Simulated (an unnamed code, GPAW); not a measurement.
**Bands by layer and vacuum level of the (001) face of WSi2 (12-atom slab)**

How far below the vacuum do the levels of the (001) face of WSi2 (12-atom slab) lie, and where along the normal do they sit? Spin–orbit coupling is left out of the bands unless a step names it.

Calculated with the unnamed code and GPAW 26.7.0; DFT, PBE, plane-wave PAW, default files, scalar-relativistic.

### Step 1. Set-up

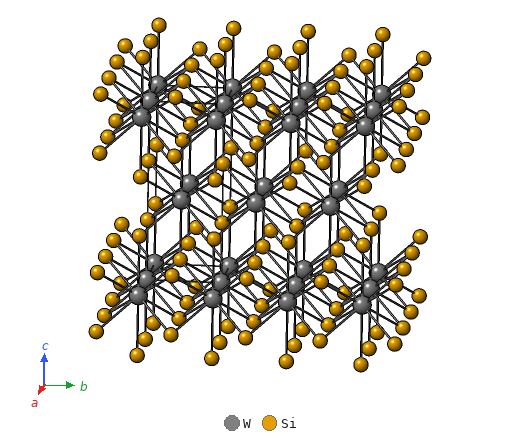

Start, viewed slightly off an axis; tungsten grey, silicon orange. 2×3×1 cells are drawn. This picture shows the conventional cell, with its axes. Some periodic images of atoms are drawn too.

### Step 2. The crystal that the slab is cut from

The crystal itself, as given and without relaxation, is the reference for what the surface changes.

The input, input.yaml:

```yaml
crystal:
  lattice:
    - [-1.6069, 1.6069, 3.91495]
    - [1.6069, -1.6069, 3.91495]
    - [1.6069, 1.6069, -3.91495]
  atoms:
    - { symbol: W, position: [0.0, 0.0, 0.0] }
    - { symbol: Si, position: [0.6653, 0.6653, 0.0] }
    - { symbol: Si, position: [0.3347, 0.3347, 0.0] }
kpoints:
  mp_grid: { grid: [10, 10, 10] }
scf:
  occupations: { method: fermi_dirac, width: 0.05 }
  n_extra_bands: 4
hamiltonian:
  xc: pbe
  pseudopotentials: { kind: paw }
output:
  forces: true
  stress: true
```

The run is started by

```sh
$ dft run input.yaml --threads 8 --pin off --max-ram 24576MiB --backend cpu --events-out ev --progress --plain --runs-dir out
```

Numbers of over 12 decimals in the logs are rounded to 6 here.

Output:

```text
scf.n_extra_bands = 4 over 11 filled bands (N_el = 22.0): the run solves 15 bands
Engine: dft, aarch64-unknown-linux-gnu
Pseudopotentials: kind: paw
Pseudopotential: W, paw, valence charge 14, recommended cutoff 420 eV (normal), W.paw
Pseudopotential: Si, paw, valence charge 4, recommended cutoff 420 eV (normal), Si.paw
Functional definition: PBE
  parameter kappa = 0.804
  parameter beta = 0.066725
  exchange = pbe_x(kappa = kappa, mu = beta*pi^2/3)
  correlation = pbe_c(beta = beta)
Crystal: 3 atoms, lattice volume = 40.436 Å³
Basis set: ecut = 420 eV, 793 PW (Γ), exchange–correlation on 64×64×64 points (8 copies of the dense FFT grid, shifted against one another)
Bands: 15, of which v1, the nominal top of the filled ones, is band 11 counted from 1 (10 counted from 0)
Symmetry: 16 space group operations
Space group: I4/mmm (ITA 139), of the structure as read, at distance tolerance 3.4e-5 Å
k-points: 102 of 1000
Non-local potential: W, projectors of the file, l = 0: 3, l = 1: 2, l = 2: 2, l = 3: 1
Non-local potential: Si, projectors of the file, l = 0: 2, l = 1: 2, l = 2: 2
PAW form: soft (Blöchl's): semilocal exchange-correlation on the pseudo side does not see the compensation charge
PAW one-centre angular grid: W, 590 points (default); XC on 64 Gauss nodes
PAW one-centre angular grid: Si, 110 points (default); XC on 64 Gauss nodes
Initial density: superposition of atomic densities (neutral atoms: chi_scale 0, normalization atom), corrected by the library's trained network
Initial wavefunctions: pseudopotential atomic-orbital guess
Functional: x = pbe(κ = 0.804, μ = 0.219515), c = pbe(β = 0.066725)
SCF iter   1: F=—  HF=-11657.453007 eV  |F-HF|=—  |Δ(HF+E_count)|=         —  Δρ=3.33e-3  dr2=1.76e-3  ethr=1.77e-3  ⟨swp⟩=5.4  Hψ=8973  notcnv=0
preconditioner: auto → Kerker (q_TF=auto, 2.465 Å⁻¹)  [metal: Δε(μ)=0.014 eV  Ē_g=8.125 eV  σ=0.050 eV  W_gap=0.07  n_scr=10 (ndim 8)  ℏωp=21.8 eV  f_vac=0.000  D(μ)=0.44/eV (n_scr^D=0)]
SCF iter   2: F=—  HF=-11657.453359 eV  |F-HF|=—  |Δ(HF+E_count)|=   3.52e-4  Δρ=1.90e-3  dr2=6.80e-4  ethr=8.02e-6  ⟨swp⟩=1.1  Hψ=2390  notcnv=0
SCF iter   3: F=—  HF=-11657.453497 eV  |F-HF|=—  |Δ(HF+E_count)|=   1.38e-4  Δρ=2.14e-4  dr2=2.26e-5  ethr=3.09e-6  ⟨swp⟩=2.5  Hψ=2231  notcnv=0
SCF iter   4: F=—  HF=-11657.453502 eV  |F-HF|=—  |Δ(HF+E_count)|=   4.81e-6  Δρ=8.35e-5  dr2=1.79e-6  ethr=1.03e-7  ⟨swp⟩=2.5  Hψ=2156  notcnv=0
SCF iter   5: F=—  HF=-11657.453502 eV  |F-HF|=—  |Δ(HF+E_count)|=   1.22e-7  Δρ=1.31e-5  dr2=1.02e-7  ethr=8.14e-9  ⟨swp⟩=2.0  Hψ=2135  notcnv=0
SCF iter   6: F=-11657.453502 eV  HF=-11657.453502 eV  |F-HF|=1.40e-9  |Δ(HF+E_count)|=   1.17e-8  Δρ=2.57e-6  dr2=3.00e-9  ethr=4.55e-10  ⟨swp⟩=4.0  Hψ=4826  notcnv=0
SCF 1 converged in 6 iterations: F = -11657.453502 eV  dr2 = 3.00e-9
  greatest PAW one-centre occupation: 0.999 electrons in one spin orbital (limit 2), on the W atom at site 0 (counted from 0), in its partial waves of l = 0
SCF converged after 6 iterations
Free energy (F): -11657.453502 eV
Harris-Foulkes:  -11657.453502 eV  (|F-HF|=1.40e-9)
Internal energy: -11657.450184 eV  (E = F + TS)
E sigma→0 (E₀):  -11657.451843 eV
Entropy (-TS):   -0.003318 eV (-1.106 meV/atom)
Fermi energy:    16.747207 eV
--- Per-component energies (eV) ---
  E_band       = -80.160473
  E_kinetic    = 541.601919
  E_local      = -946.609952  (includes V_loc(G=0)·N_el)
  E_nonlocal   = 50.701084
  E_hartree    = 371.776463
  E_xc         = -382.068766
  E_vxc        = -338.778175  (∫ρ·V_xc dr)
  E_paw        = -9588.368240  (= ΣΔE_a)
  E_vpaw       = -130.629587  (= ΣTr[D̂ρ^β])
  E_aug_tail   = -0.000067  (compensation charges beyond the density's cutoff)
  E_ewald      = -1704.482625
  E_smearing   = -0.003318  (= −TS)
  E_closure    = -0.000000  (closes the sum)
  Σ components = -11657.453502   (vs F -11657.453502, Δ=0.00e0)
--- Forces (eV/Å), atoms counted from 1 ---
  atom   1  W      0.00000000     0.00000000     0.00000000
  atom   2  Si     0.00000000    -0.00000000     0.04323267
  atom   3  Si     0.00000000    -0.00000000    -0.04323267
  max |Σ_I F_I| component: 3.47e-17 eV/Å
--- Stress (GPa, compression-positive) ---
        3.194327       0.000000       0.000000
        0.000000       3.194327       0.000000
        0.000000       0.000000       3.510781
  P = ⅓ Tr σ = 3.2998 GPa (32.998 kbar)
```

Run time: 0.56 s. Hardware: 8 threads of Arm Neoverse V2, shared host; peak memory 0.4 GiB.

This step gave:

```
free energy             : -11657.4535 eV
energy at zero smearing : -11657.4518 eV
smearing term TS        : 0.003318 eV
Fermi energy            : 16.75 eV
symmetry operations     : 16
pressure                : 3.300 GPa
```

At this lattice the functional leaves a pressure of 3.3 GPa, which widens the bands against the functional's own equilibrium.

The run ends at a pressure of 3.30 GPa, with forces up to 0.043 eV/Å.

### Step 3. Relaxing the atoms

System of this step: Si2W. The cell holds 12 atoms: 8 Si and 4 W. Its edges and angles: a = 3.214 Å, b = 3.214 Å, c = 30.333 Å, α = 90.0°, β = 90.0°, γ = 90.0°. It derives from Si2W. How the cell was made: stoichiometric; both faces alike. Regions: L1, 1 atom (1 Si); L2, 1 atom (1 W); L3, 1 atom (1 Si); mid, 2 atoms (2 Si); rest, 7 atoms (4 Si and 3 W). Vacuum lies along c.

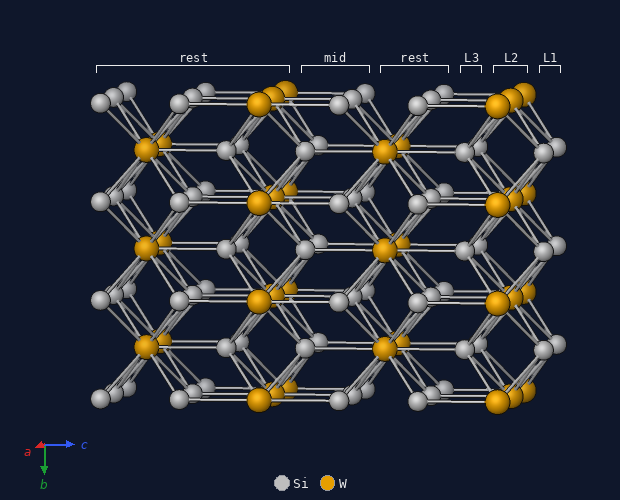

The cell of this step (silicon light grey, tungsten orange). 2×3×1 cells are drawn. Some periodic images of atoms are drawn too.

The cut or typed positions aren't at rest, and spectra shift with geometry, so the relaxation comes first. 4 atoms are held to stand for the bulk.

The input, input.yaml:

```yaml
crystal:
  lattice:
    - [3.2138, 0.0, 0.0]
    - [0.0, 3.2138, 0.0]
    - [0.0, 0.0, 30.33341494]
  atoms:
    - { symbol: Si, position: [0.5, 0.5, 0.736264446] }
    - { symbol: W, position: [1.0, 1.0, 0.693595908] }
    - { symbol: Si, position: [0.5, 0.5, 0.65092737] }
    - { symbol: Si, position: [1.0, 1.0, 0.607200507] }
    - { symbol: W, position: [0.5, 0.5, 0.564531969] }
    - { symbol: Si, position: [1.0, 1.0, 0.521863431] }
    - { symbol: Si, position: [0.5, 0.5, 0.478136569] }
    - { symbol: W, position: [1.0, 1.0, 0.435468031] }
    - { symbol: Si, position: [0.5, 0.5, 0.392799493] }
    - { symbol: Si, position: [1.0, 1.0, 0.34907263] }
    - { symbol: W, position: [0.5, 0.5, 0.306404092] }
    - { symbol: Si, position: [1.0, 1.0, 0.263735554] }
kpoints:
  mp_grid: { grid: [10, 10, 1] }
scf:
  occupations: { method: fermi_dirac, width: 0.05 }
  n_extra_bands: 11
hamiltonian:
  xc: pbe
  pseudopotentials: { kind: paw }
output:
  forces: true
  write_potential: true
  volumetric_format: []
relax:
  f_tol: 0.03
  max_steps: 45
  constraints: [{ sites: [4, 5, 6, 7] }]
```

Output:

```text
[...]
Crystal: 12 atoms, lattice volume = 313.299 Å³
Basis set: ecut = 420 eV, 6133 PW (Γ), exchange–correlation on 48×48×432 points (8 copies of the dense FFT grid, shifted against one another)
Bands: 55, of which v1, the nominal top of the filled ones, is band 44 counted from 1 (43 counted from 0)
Symmetry: 16 space group operations
[...]
k-points: 21 of 100
[...]
SCF iter   1: F=—  HF=-46626.585052 eV  |F-HF|=—  |Δ(HF+E_count)|=         —  Δρ=4.78e-3  dr2=1.67e-1  ethr=1.77e-3  ⟨swp⟩=10.5  Hψ=6537  notcnv=0  defer=17
[...]
SCF iter   6: F=-46626.573879 eV  HF=-46626.573880 eV  |F-HF|=5.49e-7  |Δ(HF+E_count)|=   3.15e-5  Δρ=3.67e-5  dr2=6.74e-6  ethr=2.56e-8  ⟨swp⟩=15.2  Hψ=13176  notcnv=0
SCF 1 converged in 6 iterations: F = -46626.573879 eV  dr2 = 6.74e-6
[...]
relax step   1: F+E_penalty+E_count = -46626.57387914 eV  Δ(F+E_penalty+E_count) = +0.000e0 eV  max|allowed force component| = 5.156e-1 eV/Å  Δτ_max = 0.0000 Å  (6 SCF iters, dr2 threshold 2.25e-5 eV, accepted)
[...]
iter 1 solved again at ethr=3.55e-5 eV; its pass at ethr=3.10e-3 eV (dr2=3.12e-2 eV) is discarded
[...]
SCF iter   5: F=-46626.599426 eV  HF=-46626.599424 eV  |F-HF|=1.23e-6  |Δ(HF+E_count)|=   7.63e-6  Δρ=3.49e-5  dr2=5.27e-6  ethr=1.89e-8  ⟨swp⟩=13.7  Hψ=12511  notcnv=0
SCF 2 converged in 5 iterations: F = -46626.599426 eV  dr2 = 5.27e-6
[...]
relax step   2: F+E_penalty+E_count = -46626.59942552 eV  Δ(F+E_penalty+E_count) = -2.555e-2 eV  max|allowed force component| = 9.278e-2 eV/Å  Δτ_max = 0.0378 Å  (5 SCF iters, dr2 threshold 1.66e-5 eV, accepted)
SCF iter   1: F=—  HF=-46626.600029 eV  |F-HF|=—  |Δ(HF+E_count)|=         —  Δρ=2.14e-4  dr2=3.94e-4  ethr=8.95e-6  ⟨swp⟩=2.0  Hψ=2146  notcnv=0  defer=52
[...]
SCF iter   6: F=-46626.600198 eV  HF=-46626.600198 eV  |F-HF|=4.22e-10  |Δ(HF+E_count)|=   3.96e-8  Δρ=1.26e-6  dr2=1.61e-8  ethr=1.14e-10  ⟨swp⟩=11.8  Hψ=9449  notcnv=0
SCF 3 converged in 6 iterations: F = -46626.600198 eV  dr2 = 1.61e-8
relax step   3: F+E_penalty+E_count = -46626.60019810 eV  Δ(F+E_penalty+E_count) = -7.726e-4 eV  max|allowed force component| = 1.597e-2 eV/Å  Δτ_max = 0.0059 Å  (6 SCF iters, accepted)
NSCF: frozen V_eff on 21 k-points
the band table was solved once a step of the walk had ended and its energy, with any forces and stress, was formed, with the checks that follow a solve (6974 applications of the Hamiltonian). They found nothing against the state; the energy, forces and stress were not computed again (output.eigenvalues in the input reference)
WARN: The output density's exchange-correlation potential varies sharply where the density is thin. Do not read a vacuum level from v_tot or v_xc, or from such a field of the output density. On a cell that repeats whose density bears no net charge and no dipole along the vacuum's axis use v_es (v_loc + v_h of the components); under efield.dipole_correction with no amplitude use v_es + v_field, which holds any externa [...]
SCF converged after 6 iterations
Free energy (F): -46626.600198 eV
[...]
Internal energy: -46626.566513 eV  (E = F + TS)
E sigma→0 (E₀):  -46626.583356 eV
Entropy (-TS):   -0.033685 eV (-2.807 meV/atom)
Fermi energy:    6.436933 eV
[...]
--- Forces (eV/Å), atoms counted from 1 ---
  atom   1  Si    -0.00000000     0.00000000    -0.00946321
  atom   2  W     -0.00000000     0.00000000     0.00815973
  atom   3  Si     0.00000000     0.00000000    -0.01596745
  atom   4  Si    -0.00000000     0.00000000     0.00994166
  atom   5  W     -0.00000000     0.00000000     0.23048062
  atom   6  Si    -0.00000000     0.00000000     0.04665934
  atom   7  Si     0.00000000     0.00000000    -0.04665934
  atom   8  W     -0.00000000     0.00000000    -0.23048062
  atom   9  Si     0.00000000     0.00000000    -0.00994166
  atom  10  Si    -0.00000000     0.00000000     0.01596745
  atom  11  W     -0.00000000     0.00000000    -0.00815973
  atom  12  Si     0.00000000     0.00000000     0.00946321
  max |Σ_I F_I| component: 3.12e-17 eV/Å
--- Band table (eV; the first three rows and the last of 21) ---
  k-point 0: bands = [... 40 lower, 6.7604, 6.7604, 7.1367, 7.2412, 7.2683, 7.2727, 7.3303, 7.3932, ... 7 higher]
  k-point 1: bands = [... 40 lower, 6.2326, 6.4917, 6.5863, 6.5953, 6.7220, 7.1289, 7.3012, 7.7948, ... 7 higher]
  k-point 2: bands = [... 40 lower, 5.4760, 5.7324, 6.0165, 6.2332, 6.7845, 6.9653, 7.2675, 7.9021, ... 7 higher]
  k-point 20: bands = [... 40 lower, 4.6302, 4.6302, 4.7372, 4.7372, 6.6841, 6.6841, 8.5784, 8.5784, ... 7 higher]
--- Relaxed structure (3 steps of the walk, 3 accepted, 0 SCFs on fresh bases) ---
  F+E_penalty+E_count = -46626.60019810 eV   max|allowed force component| = 1.597e-2 eV/Å
  atoms:
    - { symbol: Si, position: [0.5, 0.5, 0.735860] }
    - { symbol: W, position: [1.0, 1.0, 0.693462] }
    - { symbol: Si, position: [0.5, 0.5, 0.651481] }
    - { symbol: Si, position: [1.0, 1.0, 0.608396] }
    - { symbol: W, position: [0.5, 0.5, 0.564532] }
    - { symbol: Si, position: [1.0, 1.0, 0.521863] }
    - { symbol: Si, position: [0.5, 0.5, 0.478137] }
    - { symbol: W, position: [1.0, 1.0, 0.435468] }
    - { symbol: Si, position: [0.5, 0.5, 0.391604] }
    - { symbol: Si, position: [1.0, 1.0, 0.348519] }
    - { symbol: W, position: [0.5, 0.5, 0.306538] }
    - { symbol: Si, position: [1.0, 1.0, 0.264140] }
```

Run time: 9.3 s. Hardware: 8 threads; peak memory 1.2 GiB.

The steps of the relaxation:

| step | energy less that of the first step (eV) | largest force component (eV/Å) |
| --- | --- | --- |
| 1 | 0.0000 | 0.5156 |
| 2 | -0.0255 | 0.0928 |
| 3 | -0.0263 | 0.0160 |

Forces are held to the 16 operations that the run works with; a distortion that breaks them can't arise in this run.

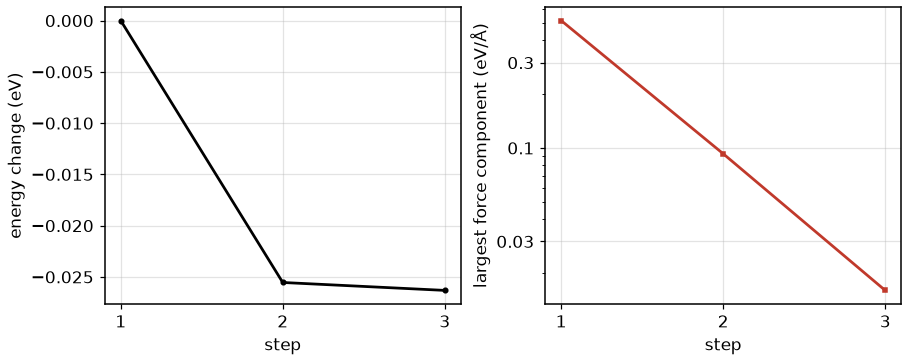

Energy and largest force along the relaxation.

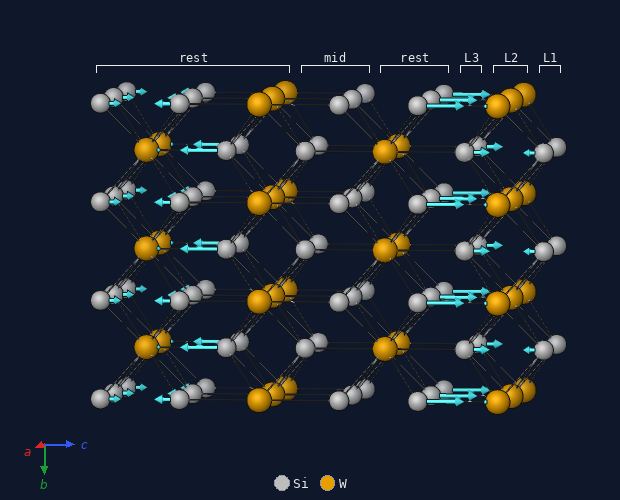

Displacements in the relaxation, exaggerated; the longest in the cell stands for 0.04 Å. 2×3×1 cells are drawn. Some periodic images of atoms are drawn too.

The atoms that moved most (Å):

| atom | dx | dy | dz | length |
| --- | --- | --- | --- | --- |
| Si4 | 0.000 | 0.000 | 0.036 | 0.036 |
| Si9 | 0.000 | 0.000 | -0.036 | 0.036 |
| Si3 | 0.000 | 0.000 | 0.017 | 0.017 |
| Si10 | 0.000 | 0.000 | -0.017 | 0.017 |
| Si12 | 0.000 | 0.000 | 0.012 | 0.012 |
| Si1 | 0.000 | 0.000 | -0.012 | 0.012 |

Numbers from this step:

| Quantity | Value |
| --- | --- |
| free energy | -46626.6002 eV |
| energy at zero smearing | -46626.5834 eV |
| smearing term TS | 0.03368 eV |
| Fermi energy | 6.437 eV |
| work function, upper face | 4.492 eV |
| work function, lower face | 4.492 eV |

The relaxation ends 2.2 meV an atom lower, with a largest force component of 0.016 eV/Å on the free atoms.

### Step 4. Bands by layer

This is the main run. States are solved along the surface zone's path and weighed by where they lie along the normal, since photoemission sees the top layers.

The input, input.yaml:

```yaml
crystal:
  lattice:
    - [3.2138, 0.0, 0.0]
    - [0.0, 3.2138, 0.0]
    - [0.0, 0.0, 30.33341494]
  atoms:
    - { symbol: Si, position: [0.5, 0.5, 0.7358604115] }
    - { symbol: W, position: [1.0, 1.0, 0.6934618799] }
    - { symbol: Si, position: [0.5, 0.5, 0.6514808767] }
    - { symbol: Si, position: [1.0, 1.0, 0.6083963848] }
    - { symbol: W, position: [0.5, 0.5, 0.564531969] }
    - { symbol: Si, position: [1.0, 1.0, 0.521863431] }
    - { symbol: Si, position: [0.5, 0.5, 0.478136569] }
    - { symbol: W, position: [1.0, 1.0, 0.435468031] }
    - { symbol: Si, position: [0.5, 0.5, 0.3916036152] }
    - { symbol: Si, position: [1.0, 1.0, 0.3485191233] }
    - { symbol: W, position: [0.5, 0.5, 0.3065381201] }
    - { symbol: Si, position: [1.0, 1.0, 0.2641395885] }
kpoints:
  mp_grid: { grid: [12, 12, 1] }
scf:
  occupations: { method: fermi_dirac, width: 0.05 }
  n_extra_bands: 11
hamiltonian:
  xc: pbe
  pseudopotentials: { kind: paw }
output:
  forces: true
  write_potential: true
  volumetric_format: []
  dos:
    projected: true
    de: 0.05
    e_range: [-30, 12]
    method: { smearing: { sigma: 0.15, scheme: gaussian } }
  eigenstates:
    kpoints:
      - [0.5, 0.5, 0.0]
      - [0.46428571, 0.46428571, 0.0]
      - [0.42857143, 0.42857143, 0.0]
      - [0.39285714, 0.39285714, 0.0]
      - [0.35714286, 0.35714286, 0.0]
      - [0.32142857, 0.32142857, 0.0]
      # [... 26 more points ...]
      - [0.5, 0.4, 0.0]
      - [0.5, 0.45, 0.0]
    e_range: [-8.0, 4.0]
    unfold:
      supercell_matrix: [[1, 0, 0], [0, 1, 0], [0, 0, 1]]
      layers:
        axis: 3
        edges: [0.132272, 0.370061, 0.394077, 0.605923, 0.629938, 0.867727]
```

Output:

```text
[...]
Crystal: 12 atoms, lattice volume = 313.299 Å³
Basis set: ecut = 420 eV, 6133 PW (Γ), exchange–correlation on 48×48×432 points (8 copies of the dense FFT grid, shifted against one another)
Bands: 55, of which v1, the nominal top of the filled ones, is band 44 counted from 1 (43 counted from 0)
Symmetry: 16 space group operations
[...]
k-points: 28 of 144
[...]
SCF iter   1: F=—  HF=-46626.616722 eV  |F-HF|=—  |Δ(HF+E_count)|=         —  Δρ=4.60e-3  dr2=1.78e-1  ethr=1.77e-3  ⟨swp⟩=10.2  Hψ=8584  notcnv=0  defer=21
[...]
SCF iter   8: F=-46626.602278 eV  HF=-46626.602278 eV  |F-HF|=1.00e-7  |Δ(HF+E_count)|=   8.64e-8  Δρ=2.71e-6  dr2=3.46e-8  ethr=1.14e-10  ⟨swp⟩=24.2  Hψ=15904  notcnv=0
SCF 1 converged in 8 iterations: F = -46626.602278 eV  dr2 = 3.46e-8
[...]
SCF converged after 8 iterations
Free energy (F): -46626.602278 eV
[...]
Internal energy: -46626.566601 eV  (E = F + TS)
E sigma→0 (E₀):  -46626.584440 eV
Entropy (-TS):   -0.035677 eV (-2.973 meV/atom)
Fermi energy:    6.413535 eV
[...]
--- Forces (eV/Å), atoms counted from 1 ---
  atom   1  Si    -0.00000000     0.00000000    -0.00983122
  atom   2  W      0.00000000     0.00000000     0.01955343
  atom   3  Si    -0.00000000     0.00000000    -0.00956157
  atom   4  Si     0.00000000     0.00000000    -0.04999366
  atom   5  W      0.00000000     0.00000000     0.24875148
  atom   6  Si     0.00000000     0.00000000     0.07727046
  atom   7  Si    -0.00000000     0.00000000    -0.07727046
  atom   8  W      0.00000000     0.00000000    -0.24875148
  atom   9  Si    -0.00000000     0.00000000     0.04999366
  atom  10  Si     0.00000000     0.00000000     0.00956157
  atom  11  W      0.00000000     0.00000000    -0.01955343
  atom  12  Si    -0.00000000     0.00000000     0.00983122
  max |Σ_I F_I| component: 8.67e-18 eV/Å
--- Band table (eV; the first three rows and the last of 28) ---
  k-point 0: bands = [... 40 lower, 6.7600, 6.7600, 7.1322, 7.2464, 7.2649, 7.2673, 7.3383, 7.4100, ... 7 higher]
  k-point 1: bands = [... 40 lower, 6.3464, 6.6402, 6.7275, 6.7442, 6.7734, 7.1419, 7.3000, 7.7703, ... 7 higher]
  k-point 2: bands = [... 40 lower, 5.7327, 5.9826, 6.1189, 6.2080, 6.7503, 7.0138, 7.2540, 7.9016, ... 7 higher]
  k-point 27: bands = [... 40 lower, 4.6285, 4.6285, 4.7469, 4.7469, 6.6820, 6.6820, 8.5791, 8.5791, ... 7 higher]
```

Run time: 12 s. Hardware: 8 threads; peak memory 1.3 GiB; 86 s of CPU time.

Numbers from this step:

| Item | Value |
| --- | --- |
| free energy | -46626.6023 eV |
| energy at zero smearing | -46626.5844 eV |
| smearing term TS | 0.03568 eV |
| Fermi energy | 6.414 eV |
| zero of energy | Fermi level |
| share of occupied states in no projected shell | 0.017 of the occupied states in the window |
| DOS at the Fermi level | 4.489 states/eV/cell |
| work function, upper face | 4.514 eV |
| work function, lower face | 4.514 eV |

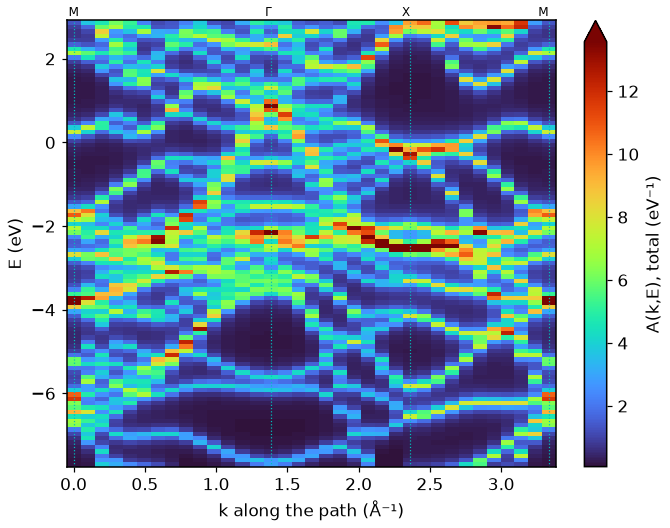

A(k,E), total over k along the path and E. Zero: Fermi level.

(Continued in part 2 of 3.)

[Logs are printed without paths, hosts, clocks, repeated set-up lines and the standing remarks that a program may print on its own settings, such as how far it seeks lower states.]

[Hosts, paths, dates, database ids (printed as entryN), source tags and the programs' standing remarks are cut or masked in the printed files.]

[Maps of the electrostatic potential energy from the unnamed code leave out the sawtooth potential of an applied field or a dipole correction, so their vacuum need not be flat; work functions include it.]
